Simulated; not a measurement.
# CrCuO2: which magnetic order is lowest

A self-consistent run ends on one state, which hangs on the start. Several orders of CrCuO2 are therefore started and their energies compared.

Program: an electronic-structure code. Level of theory: PBE with U = 3.5 eV on Cr d and U = 6 eV on Cu d; plane-wave spin-polarised DFT, collinear, PAW, self-consistent single point; PAW set soft_1. Results are calculated unless marked as measured.

## (1) Set-up

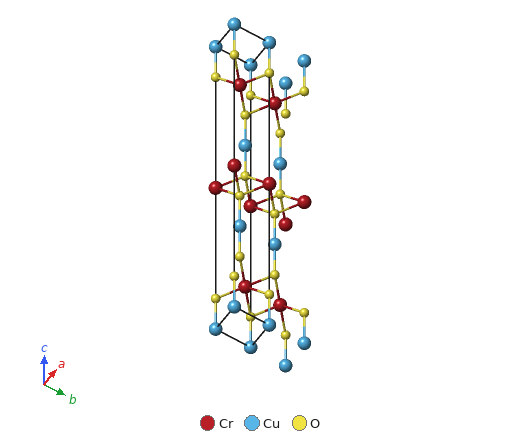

The cell as given, from a free direction (chromium red, copper blue, oxygen yellow). 1×2×1 cells are drawn. This picture shows the conventional cell, with its axes. Some periodic images of atoms are drawn too.

## (2) Start 1: ferro ++

A self-consistent run from these starting moments shows which magnetic state they lead to.

All moments start parallel, the simplest order.

The input, input.yaml:

```yaml
crystal:
  lattice:
    - [1.4867, 0.8583466452, 5.7]
    - [-1.4867, 0.8583466452, 5.7]
    - [0.0, -1.7166932904, 5.7]
  atoms:
    - { symbol: Cr, position: [0.5, 0.5, 0.5], spin: 3.0 }
    - { symbol: Cu, position: [0.0, 0.0, 0.0], spin: 1.0 }
    - { symbol: O, position: [0.10792, 0.10792, 0.10792] }
    - { symbol: O, position: [0.89208, 0.89208, 0.89208] }
magnetization:
  spin_polarized: true
kpoints:
  mp_grid: { grid: [10, 10, 10] }
hamiltonian:
  xc: pbe
  hubbard:
    sites:
      - { species: Cr, l: d, u_eff: 3.5 }
      - { species: Cu, l: d, u_eff: 6.0 }
    projectors: ortho-atomic
  pseudopotentials: { kind: paw, paw: { folder: soft_1 } }
scf:
  occupations: { method: fermi_dirac, width: 0.05 }
checkpoint:
  write: ground.run
  compress: false
  write_wavefunctions: false
  write_every: 100000
```

Run with:

```sh
dft run input.yaml --threads 4 --pin off --max-ram 8192MiB --backend cpu --events-out ev --progress --plain --runs-dir out
```

Numbers of over 12 decimals in the logs are rounded to 6 here.

Output:

```text
basis.fft_grid_basis auto: the FFT boxes are laid along the combinations [[1, 0, -1], [0, 1, -1], [0, 0, 1]] of the cell's own vectors, 2.973, 2.973 and 5.953 Å long. The dense box has 20×20×40 points. Along the cell's own vectors, as sized, it would have 40×40×40, 4.00 times as many. Of the 12 symmetry operations that the crystal satisfies within crystal.symmetry.tolerance (time reversal apart; of a slab, those that [...]
Engine: dft, x86_64-unknown-linux-gnu
Pseudopotentials: kind: paw
Pseudopotential: Cr, paw, valence charge 14, recommended cutoff 420 eV (normal), soft_1/Cr.paw
Pseudopotential: Cu, paw, valence charge 19, recommended cutoff 420 eV (normal), soft_1/Cu.paw
Pseudopotential: O, paw, valence charge 6, recommended cutoff 420 eV (normal), soft_1/O.paw
Functional definition: PBE
  parameter kappa = 0.804
  parameter beta = 0.066725
  exchange = pbe_x(kappa = kappa, mu = beta*pi^2/3)
  correlation = pbe_c(beta = beta)
Crystal: 4 atoms, lattice volume = 43.643 Å³
Basis set: ecut = 420 eV, 817 PW (Γ), FFT grids on a1−a3, a2−a3, a3
Bands: 30, of which v1, the nominal top of the filled ones, is band 23 counted from 1 (22 counted from 0)
Symmetry: 12 space group operations
Space group: R-3m (ITA 166), of the structure as read, at distance tolerance 3.5e-5 Å
Magnetic group: BNS 166.97 (UNI 1327), of the structure as read, at distance tolerance 3.5e-5 Å
k-points: 116 of 1000
Non-local potential: Cr, projectors of the file, l = 0: 3, l = 1: 2, l = 2: 3, l = 3: 1
Non-local potential: Cu, projectors of the file, l = 0: 3, l = 1: 2, l = 2: 3, l = 3: 1
Non-local potential: O, projectors of the file, l = 0: 2, l = 1: 2, l = 2: 1
PAW form: soft (Blöchl's): semilocal exchange-correlation on the pseudo side does not see the compensation charge
PAW one-centre angular grid: Cr, 590 points (default); XC on 64 Gauss nodes
PAW one-centre angular grid: Cu, 590 points (default); XC on 64 Gauss nodes
PAW one-centre angular grid: O, 110 points (default); XC on 64 Gauss nodes
Initial density: superposition of atomic densities (chi_scale 0.1, normalization cell, long waves kept (reshape's long-wave potential 0.30 eV rms))
Starting moments: Σ|m| = 4 μB on 2 of 4 sites
Initial wavefunctions: pseudopotential atomic-orbital guess
Functional: x = pbe(κ = 0.804, μ = 0.219515), c = pbe(β = 0.066725)
SCF iter   1: F=—  HF=-11134.118778 eV  |F-HF|=—  |Δ(HF+E_count)|=         —  Δρ=1.02e-1 (↑6.66e-2 ↓1.02e-1)  dr2=1.90e0  dr2_m=2.44e0  M=3.000 μB ∫|m|=3.413 μB  β_m=0.30  ethr=3.10e-3  ⟨swp⟩=4.4  Hψ=23069  notcnv=0
preconditioner: auto → none  [insulator: Δε(μ)=0.283 eV  Ē_g=12.589 eV  σ=0.050 eV  W_gap=0.81  n_scr=16 (ndim 8)  ℏωp=30.3 eV  f_vac=0.000  D(μ)=0.05/eV (n_scr^D=0)  ε∞_Penn≈6.8]
SCF iter   2: F=—  HF=-11134.771745 eV  |F-HF|=—  |Δ(HF+E_count)|=   6.53e-1  Δρ=7.44e-2 (↑7.44e-2 ↓4.43e-2)  dr2=3.98e-1  dr2_m=1.26e0  M=3.000 μB ∫|m|=3.476 μB  β_m=0.30  ethr=3.10e-3  ⟨swp⟩=2.0  Hψ=11848  notcnv=0  defer=390
SCF iter   3: F=—  HF=-11135.198103 eV  |F-HF|=—  |Δ(HF+E_count)|=   4.26e-1  Δρ=4.53e-2 (↑4.53e-2 ↓4.15e-2)  dr2=1.44e-1  dr2_m=6.72e-1  M=3.000 μB ∫|m|=3.378 μB  β_m=0.30  ethr=8.84e-4  ⟨swp⟩=2.0  Hψ=11958  notcnv=0  defer=395
SCF iter   4: F=—  HF=-11135.533599 eV  |F-HF|=—  |Δ(HF+E_count)|=   3.35e-1  Δρ=3.38e-2 (↑3.38e-2 ↓2.70e-2)  dr2=6.96e-2  dr2_m=3.52e-1  M=3.000 μB ∫|m|=3.370 μB  β_m=0.30  ethr=3.20e-4  ⟨swp⟩=2.3  Hψ=11785  notcnv=0  defer=401
SCF iter   5: F=—  HF=-11135.653899 eV  |F-HF|=—  |Δ(HF+E_count)|=   1.20e-1  Δρ=2.49e-2 (↑2.49e-2 ↓1.86e-2)  dr2=1.26e-2  dr2_m=1.88e-1  M=3.000 μB ∫|m|=3.321 μB  β_m=0.30  ethr=1.55e-4  ⟨swp⟩=2.1  Hψ=9263  notcnv=0  defer=412
SCF iter   6: F=—  HF=-11135.725617 eV  |F-HF|=—  |Δ(HF+E_count)|=   7.17e-2  Δρ=1.78e-2 (↑1.78e-2 ↓1.43e-2)  dr2=4.41e-3  dr2_m=1.02e-1  M=3.000 μB ∫|m|=3.291 μB  β_m=0.30  ethr=2.80e-5  ⟨swp⟩=1.8  Hψ=9142  notcnv=0  defer=412
SCF iter   7: F=—  HF=-11135.765675 eV  |F-HF|=—  |Δ(HF+E_count)|=   4.01e-2  Δρ=1.21e-2 (↑1.21e-2 ↓1.15e-2)  dr2=6.75e-4  dr2_m=5.54e-2  M=3.000 μB ∫|m|=3.274 μB  β_m=0.30  ethr=9.80e-6  ⟨swp⟩=2.0  Hψ=12601  notcnv=0  defer=412
Mixer restart at iter 7: flushing history
spin-set hold released at iteration 7 (site moments contracting): the magnetisation degrees of freedom join the quasi-Newton model from the next iteration; the mixer history was flushed
SCF iter   8: F=—  HF=-11135.788026 eV  |F-HF|=—  |Δ(HF+E_count)|=   2.24e-2  Δρ=9.12e-3 (↑9.12e-3 ↓8.65e-3)  dr2=1.37e-3  dr2_m=3.13e-2  M=3.000 μB ∫|m|=3.254 μB  β_m=0.65  ethr=1.50e-6  ⟨swp⟩=2.0  Hψ=12403  notcnv=0  defer=412
SCF iter   9: F=—  HF=-11135.841729 eV  |F-HF|=—  |Δ(HF+E_count)|=   5.37e-2  Δρ=9.21e-3 (↑9.21e-3 ↓7.81e-3)  dr2=1.28e-1  dr2_m=1.07e-3  M=3.000 μB ∫|m|=3.218 μB  β_m=0.43  ethr=1.50e-6  ⟨swp⟩=3.0  Hψ=16271  notcnv=0  defer=413  recentre
SCF iter  10: F=—  HF=-11135.817501 eV  |F-HF|=—  |Δ(HF+E_count)|=   2.42e-2  Δρ=1.66e-3 (↑1.66e-3 ↓1.37e-3)  dr2=3.94e-4  dr2_m=8.15e-4  M=3.000 μB ∫|m|=3.199 μB  β_m=0.68  ethr=1.50e-6  ⟨swp⟩=3.0  Hψ=15881  notcnv=0  defer=415
SCF iter  11: F=—  HF=-11135.818747 eV  |F-HF|=—  |Δ(HF+E_count)|=   1.25e-3  Δρ=1.89e-3 (↑1.89e-3 ↓1.42e-3)  dr2=2.60e-3  dr2_m=1.52e-4  M=3.000 μB ∫|m|=3.187 μB  β_m=0.51  ethr=8.77e-7  ⟨swp⟩=2.1  Hψ=12433  notcnv=0  defer=419
SCF iter  12: F=—  HF=-11135.818185 eV  |F-HF|=—  |Δ(HF+E_count)|=   5.62e-4  Δρ=4.01e-4 (↑2.74e-4 ↓4.01e-4)  dr2=4.01e-5  dr2_m=3.35e-5  M=3.000 μB ∫|m|=3.183 μB  β_m=0.58  ethr=8.77e-7  ⟨swp⟩=2.1  Hψ=12153  notcnv=0  defer=421
SCF iter  13: F=—  HF=-11135.818202 eV  |F-HF|=—  |Δ(HF+E_count)|=   1.70e-5  Δρ=7.57e-5 (↑7.57e-5 ↓5.38e-5)  dr2=1.61e-6  dr2_m=1.42e-6  M=3.000 μB ∫|m|=3.180 μB  β_m=0.70  ethr=8.90e-8  ⟨swp⟩=2.0  Hψ=9718  notcnv=0  defer=422
SCF iter  14: F=—  HF=-11135.818203 eV  |F-HF|=—  |Δ(HF+E_count)|=   1.28e-6  Δρ=5.18e-5 (↑1.62e-5 ↓5.18e-5)  dr2=1.92e-6  dr2_m=1.97e-7  M=3.000 μB ∫|m|=3.179 μB  β_m=0.60  ethr=3.57e-9  ⟨swp⟩=2.1  Hψ=10486  notcnv=0  defer=422
iter 15 met the thresholds in force, and the SCF goes on: an eigenvalue changes by 0.52 meV, over its tolerance of 0.50 meV (output.eigenvalues, Limitations)
SCF iter  15: F=-11135.818203 eV  HF=-11135.818203 eV  |F-HF|=1.57e-9  |Δ(HF+E_count)|=   4.41e-7  Δρ=1.02e-5 (↑1.02e-5 ↓6.53e-6)  dr2=2.56e-8  dr2_m=2.34e-8  M=3.000 μB ∫|m|=3.179 μB  β_m=0.74  ethr=2.22e-10  ⟨swp⟩=1.0  Hψ=17521  notcnv=0
SCF iter  16: F=-11135.818203 eV  HF=-11135.818203 eV  |F-HF|=1.24e-10  |Δ(HF+E_count)|=   2.15e-8  Δρ=2.11e-6 (↑2.00e-6 ↓2.11e-6)  dr2=1.37e-9  dr2_m=1.43e-9  M=3.000 μB ∫|m|=3.179 μB  ethr=5.70e-11  ⟨swp⟩=1.0  Hψ=17440  notcnv=0
SCF 1 converged in 16 iterations: F = -11135.818203 eV  dr2 = 1.37e-9
  greatest PAW one-centre occupation: 1.000 electrons in one spin orbital (limit 2), on the Cr atom at site 0 (counted from 0), in its partial waves of l = 0
SCF converged after 16 iterations
an eigenvalue changed by more than its tolerance at an iteration that met the thresholds in force, so the SCF went on 1 time: the last check found none over its tolerance
Magnetization: 3.0000 μB (24.0000 up, 21.0000 down)
Absolute magnetization: 3.1821 μB (∫|ρ↑−ρ↓|, with the PAW one-centre terms)
Spin contamination: 0.0294 ħ² per cell (⟨S²⟩ above its minimum at these occupations)
Per-site moments (μB) at R_I (Å): [(2.478791, 0.820470), (-0.000587443, 0.761241), (-0.032644, 0.761241), (-0.032644, 0.761241)]
Free energy (F): -11135.818203 eV
Harris-Foulkes:  -11135.818203 eV  (|F-HF|=1.24e-10)
Internal energy: -11135.818203 eV  (E = F + TS)
E sigma→0 (E₀):  -11135.818203 eV
Fermi energy:    11.753393 eV
--- Per-component energies (eV) ---
  E_band       = -697.337296
  E_kinetic    = 897.816260
  E_local      = -7293.334030  (includes V_loc(G=0)·N_el)
  E_nonlocal   = 1054.073742
  E_hartree    = 3102.926789
  E_xc         = -324.914908
  E_vxc        = -415.040108  (∫ρ·V_xc dr)
  E_hubbard    = 2.479114  (on-site DFT+U / exact-exchange correction)
  E_vhub       = -32.038063  (the Hubbard potential's part of the band-sum identity)
  E_paw        = -3369.458071  (= ΣΔE_a)
  E_vpaw       = -1114.673212  (= ΣTr[D̂ρ^β])
  E_aug_tail   = 0.003382  (compensation charges beyond the density's cutoff)
  E_ewald      = -5205.410481
  E_smearing   = -0.000000  (= −TS)
  E_closure    = 0.000000  (closes the sum)
  Σ components = -11135.818203   (vs F -11135.818203, Δ=0.00e0)
Occupation matrices written to <dir>
```

Run time: 4.9 s. Hardware: 4 threads of Intel Xeon Platinum 8488C (Sapphire Rapids), shared host; peak memory 0.65 GiB.

In the SCF lines HF is the Harris–Foulkes energy and dr2 the Hartree energy of the density residual, in eV; the loop may stop once dr2 is under the threshold and the program's other checks hold. Hψ counts applications of the Hamiltonian.

Site moment by atom:

| atom | site moment (μB) |
| --- | --- |
| Cr1 | 2.48 |
| Cu2 | 0.00 |
| O3 | -0.03 |
| O4 | -0.03 |

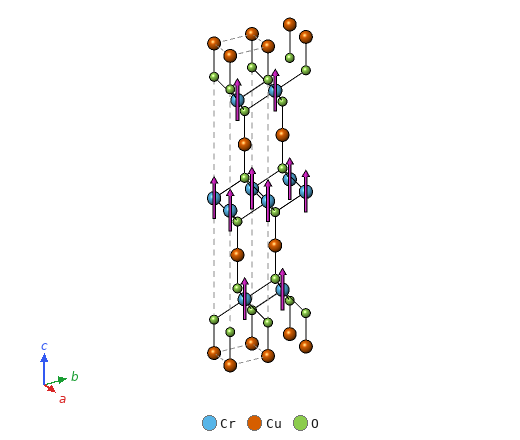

Site moment as arrows, the longest 2.48 μB. Up and down stand for the sign. Arrows give size and sign along the axis of quantisation, drawn up and down the page. 1×2×1 conventional cells are drawn. Some periodic images of atoms are drawn too.

The run ends ferromagnetic, with moments up to 2.48 μB; some typed moments fell under 0.15 μB.

## (3) Start 2: antiferro q=(0,1/2,1/2) +−+−

Wavevectors q are in fractions of the reciprocal vectors of the first cell as typed.

Now an order with opposed moments, at the same cutoff and smearing.

To compare like with like, the orbital state of the lowest run so far is carried over.

The cell is doubled to 8 atoms to hold this order.

The input, input.yaml:

```yaml
crystal:
  lattice:
    - [1.4867, 0.8583466452, 5.7]
    - [-2.9734, 1.7166932904, 11.4]
    - [-1.4867, -0.8583466452, 11.4]
  atoms:
    - { symbol: Cr, position: [0.5, 0.0, 0.5], spin: 3.0 }
    - { symbol: Cr, position: [0.5, 0.5, 0.5], spin: -3.0 }
    - { symbol: Cu, position: [0.0, 0.0, 0.0], spin: 1.0 }
    - { symbol: Cu, position: [0.0, 0.5, 0.0], spin: -1.0 }
    - { symbol: O, position: [0.10792, 0.0, 0.10792] }
    - { symbol: O, position: [0.10792, 0.5, 0.10792] }
    - { symbol: O, position: [0.89208, 0.0, 0.89208] }
    - { symbol: O, position: [0.89208, 0.5, 0.89208] }
magnetization:
  spin_polarized: true
kpoints:
  mp_grid: { grid: [10, 5, 10] }
hamiltonian:
  xc: pbe
  hubbard:
    occupation_matrices:
      a0_more:
        matrix:
          - [0.9885, 0.0, 0.0, 0.0, 0.0]
          - [0.0, 0.583, 0.0, 0.0, -0.3099]
          - [0.0, 0.0, 0.583, -0.3099, 0.0]
          - [0.0, 0.0, -0.3099, 0.7491, 0.0]
          - [0.0, -0.3099, 0.0, 0.0, 0.7491]
      a0_less:
        matrix:
          - [0.0694, 0.0, 0.0, 0.0, 0.0]
          - [0.0, 0.1771, 0.0, 0.0, 0.0773]
          - [0.0, 0.0, 0.1771, 0.0773, 0.0]
          - [0.0, 0.0, 0.0773, 0.1474, 0.0]
          - [0.0, 0.0773, 0.0, 0.0, 0.1474]
      a1_more:
        matrix:
          - [0.9078, 0.0, 0.0, 0.0, 0.0]
          - [0.0, 0.9962, 0.0, 0.0, 0.0]
          - [0.0, 0.0, 0.9962, 0.0, 0.0]
          - [0.0, 0.0, 0.0, 0.9965, 0.0]
          - [0.0, 0.0, 0.0, 0.0, 0.9965]
      a1_less:
        matrix:
          - [0.9074, 0.0, 0.0, 0.0, 0.0]
          - [0.0, 0.9943, 0.0, 0.0, 0.0004]
          - [0.0, 0.0, 0.9943, 0.0004, 0.0]
          - [0.0, 0.0, 0.0004, 0.9965, 0.0]
          - [0.0, 0.0004, 0.0, 0.0, 0.9965]
    sites:
      - { site: 0, l: d, u_eff: 3.5, starting_ns: [{ spin: up, occupation_matrix: a0_more }, { spin: down, occupation_matrix: a0_less }] }
      - { site: 1, l: d, u_eff: 3.5, starting_ns: [{ spin: up, occupation_matrix: a0_less }, { spin: down, occupation_matrix: a0_more }] }
      - { site: 2, l: d, u_eff: 6.0, starting_ns: [{ spin: up, occupation_matrix: a1_more }, { spin: down, occupation_matrix: a1_less }] }
      - { site: 3, l: d, u_eff: 6.0, starting_ns: [{ spin: up, occupation_matrix: a1_less }, { spin: down, occupation_matrix: a1_more }] }
    projectors: ortho-atomic
  pseudopotentials: { kind: paw, paw: { folder: soft_1 } }
scf:
  occupations: { method: fermi_dirac, width: 0.05 }
  lower_state_search: "off"
checkpoint:
  write: ground.run
  compress: false
  write_wavefunctions: false
  write_every: 100000
```

Output:

```text
[...]
Crystal: 8 atoms, lattice volume = 87.286 Å³
Basis set: ecut = 420 eV, 1667 PW (Γ), FFT grids on a1, a2−a3, −2a1+a3
Bands: 59, of which v1, the nominal top of the filled ones, is band 45 counted from 1 (44 counted from 0)
Symmetry: 4 space group operations
[...]
k-points: 156 of 500
[...]
Starting moments: Σ|m| = 8 μB on 4 of 8 sites
Starting magnetic order: antiferromagnet; a translation exchanges its spin sublattices: spin-degenerate at every k-point
[...]
SCF iter   1: F=—  HF=-22270.426871 eV  |F-HF|=—  |Δ(HF+E_count)|=         —  Δρ=8.91e-2 (↑8.91e-2 ↓8.91e-2)  dr2=5.49e0  dr2_m=5.01e0  M=0.000 μB ∫|m|=6.301 μB  β_m=0.30  ethr=3.10e-3  ⟨swp⟩=4.6  Hψ=27751  notcnv=0  defer=290
[...]
spin=Collinear: Resta preconditioning applied to the charge; magnetization (m = ρ↑ − ρ↓) channel mixes plain (no charge-response kernel on spin).
SCF iter   2: F=—  HF=-22270.671448 eV  |F-HF|=—  |Δ(HF+E_count)|=   2.45e-1  Δρ=5.96e-2 (↑5.96e-2 ↓5.96e-2)  dr2=1.20e0  dr2_m=2.48e0  M=0.000 μB ∫|m|=6.394 μB  β_m=0.30  ethr=3.10e-3  ⟨swp⟩=2.0  Hψ=15028  notcnv=0  defer=777
[...]
SCF iter  15: F=-22271.636120 eV  HF=-22271.636120 eV  |F-HF|=4.69e-8  |Δ(HF+E_count)|=   5.90e-8  Δρ=5.98e-6 (↑5.98e-6 ↓5.98e-6)  dr2=9.10e-8  dr2_m=2.32e-9  M=0.000 μB ∫|m|=6.267 μB  ethr=1.11e-10  ⟨swp⟩=2.1  Hψ=16863  notcnv=0
SCF 1 converged in 15 iterations: F = -22271.636120 eV  dr2 = 9.10e-8
[...]
SCF converged after 15 iterations
Magnetization: 0.0000 μB (45.0000 up, 45.0000 down)
Absolute magnetization: 6.2903 μB (∫|ρ↑−ρ↓|, with the PAW one-centre terms)
[...]
Per-site moments (μB) at R_I (Å): [(2.447769, 0.820470), (-2.447769, 0.820470), (0.00726339, 0.761241), (-0.00726339, 0.761241), (0.011464, 0.761241), (-0.011464, 0.761241), (0.011464, 0.761241), (-0.011464, 0.761241)]
Free energy (F): -22271.636120 eV
[...]
Internal energy: -22271.636120 eV  (E = F + TS)
E sigma→0 (E₀):  -22271.636120 eV
Fermi energy:    11.792144 eV
[...]
--- Specified on-site occupations, and those of the state reported ---
  electrons in the specified blocks: 28.3066 specified, 28.3060 found
  site 1 (l=d) ↓: largest change of an orbital's occupation 0.0182; electrons 3.6527 specified, 3.6351 found; spectral distance 0.0131
  site 0 (l=d) ↑: largest change of an orbital's occupation 0.0182; electrons 3.6527 specified, 3.6351 found; spectral distance 0.0131
[...]
Occupation matrices written to <dir>
```

Run time: 12 s. Hardware: 4 threads; peak memory 1.4 GiB.

Site moment by atom:

| atom | site moment (μB) |
| --- | --- |
| Cr1 | 2.45 |
| Cr2 | -2.45 |
| Cu3 | 0.01 |
| Cu4 | -0.01 |
| O5 | 0.01 |
| O6 | -0.01 |
| O7 | 0.01 |
| O8 | -0.01 |

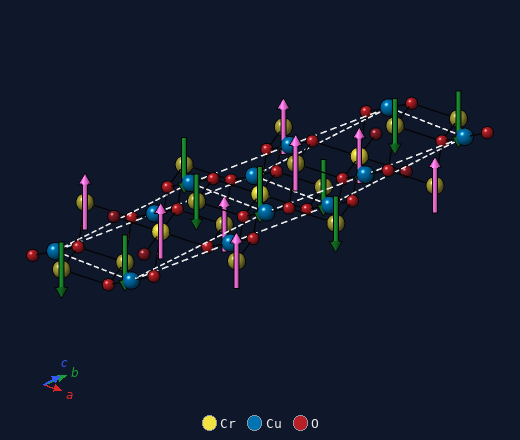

Site moment as arrows, the longest 2.45 μB. Up and down stand for the sign. Arrows give size and sign along the axis of quantisation, drawn up and down the page. The two directions have two colours. Some periodic images of atoms are drawn too.

The run ends antiferromagnetic, with moments up to 2.45 μB; some typed moments fell under 0.15 μB.

## (4) Order 3, typed as antiferro q=(0,0,1/2) +−+−

A self-consistent run from these starting moments shows which magnetic state they lead to.

To compare like with like, the orbital state of the lowest run so far is carried over.

The cell is doubled to 8 atoms to hold this order.

This run holds the same structure in another cell (b 11.906 → 5.953 Å, c 11.529 → 11.906 Å, α 14.5 → 28.9°, β 25.3 → 28.9°).

Edit input.yaml of step 3 so:

```diff
@@ -3,13 +3,13 @@
     - [1.4867, 0.8583466452, 5.7]
-    - [-2.9734, 1.7166932904, 11.4]
-    - [-1.4867, -0.8583466452, 11.4]
+    - [-1.4867, 0.8583466452, 5.7]
+    - [0.0, -3.4333865808, 11.4]
   atoms:
-    - { symbol: Cr, position: [0.5, 0.0, 0.5], spin: 3.0 }
-    - { symbol: Cr, position: [0.5, 0.5, 0.5], spin: -3.0 }
+    - { symbol: Cr, position: [0.5, 0.5, 0.25], spin: 3.0 }
+    - { symbol: Cr, position: [0.5, 0.5, 0.75], spin: -3.0 }
     - { symbol: Cu, position: [0.0, 0.0, 0.0], spin: 1.0 }
-    - { symbol: Cu, position: [0.0, 0.5, 0.0], spin: -1.0 }
-    - { symbol: O, position: [0.10792, 0.0, 0.10792] }
-    - { symbol: O, position: [0.10792, 0.5, 0.10792] }
-    - { symbol: O, position: [0.89208, 0.0, 0.89208] }
-    - { symbol: O, position: [0.89208, 0.5, 0.89208] }
+    - { symbol: Cu, position: [0.0, 0.0, 0.5], spin: -1.0 }
+    - { symbol: O, position: [0.10792, 0.10792, 0.05396] }
+    - { symbol: O, position: [0.10792, 0.10792, 0.55396] }
+    - { symbol: O, position: [0.89208, 0.89208, 0.44604] }
+    - { symbol: O, position: [0.89208, 0.89208, 0.94604] }
 magnetization:
@@ -17,3 +17,3 @@
 kpoints:
-  mp_grid: { grid: [10, 5, 10] }
+  mp_grid: { grid: [10, 10, 5] }
 hamiltonian:
```

Output:

```text
[...]
Crystal: 8 atoms, lattice volume = 87.286 Å³
Basis set: ecut = 420 eV, 1683 PW (Γ), FFT grids on a1−a2, a2, −a1−a2+a3
Bands: 59, of which v1, the nominal top of the filled ones, is band 45 counted from 1 (44 counted from 0)
Symmetry: 2 space group operations
[...]
k-points: 141 of 500 (time reversal used)
[...]
Free energy (F): -22271.636005 eV
[...]
Internal energy: -22271.636005 eV  (E = F + TS)
E sigma→0 (E₀):  -22271.636005 eV
Fermi energy:    11.774778 eV
[...]
--- Specified on-site occupations, and those of the state reported ---
  electrons in the specified blocks: 28.3066 specified, 28.3061 found
[...]
Occupation matrices written to <dir>
[key lines of the parts left out:]
SCF converged after 15 iterations
Magnetization: 0.0000 μB (45.0000 up, 45.0000 down)
```

It took 17 s on 4 threads; peak memory 1.3 GiB; 67 s of CPU time.

Site moment by atom:

```csv
atom,site moment (μB)
Cr1,2.45
Cr2,-2.45
Cu3,0.00
Cu4,0.00
O5,-0.01
O6,0.01
O7,-0.01
O8,0.01
```

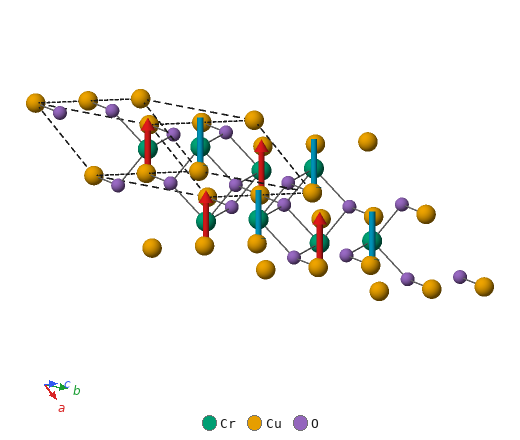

Site moment as arrows, the longest 2.45 μB. Up and down stand for the sign. Arrows give size and sign along the axis of quantisation, drawn up and down the page. The two directions have two colours. Bonds to atoms that aren't drawn are left out. 2×2×1 cells are drawn. Some periodic images of atoms are drawn too.

The run ends antiferromagnetic, with moments up to 2.45 μB; some typed moments fell under 0.15 μB, 0.0501 meV an atom above the first run in free energy.

[end of part 1 of 2]

[Logs and program files are shortened in this print: banners, set-up blocks, solver, clock and traceback lines can be left out without a mark of their own.]

[Logs are printed without paths, hosts, clocks, repeated set-up lines and the standing remarks that a program may print on its own settings, such as how far it seeks lower states.]

[Hosts, paths, dates, database ids (printed as entryN), source tags and the programs' standing remarks are cut or masked in the printed files.]

[Where a cell is said to come from a database of computed structures, the database is the Materials Project.]
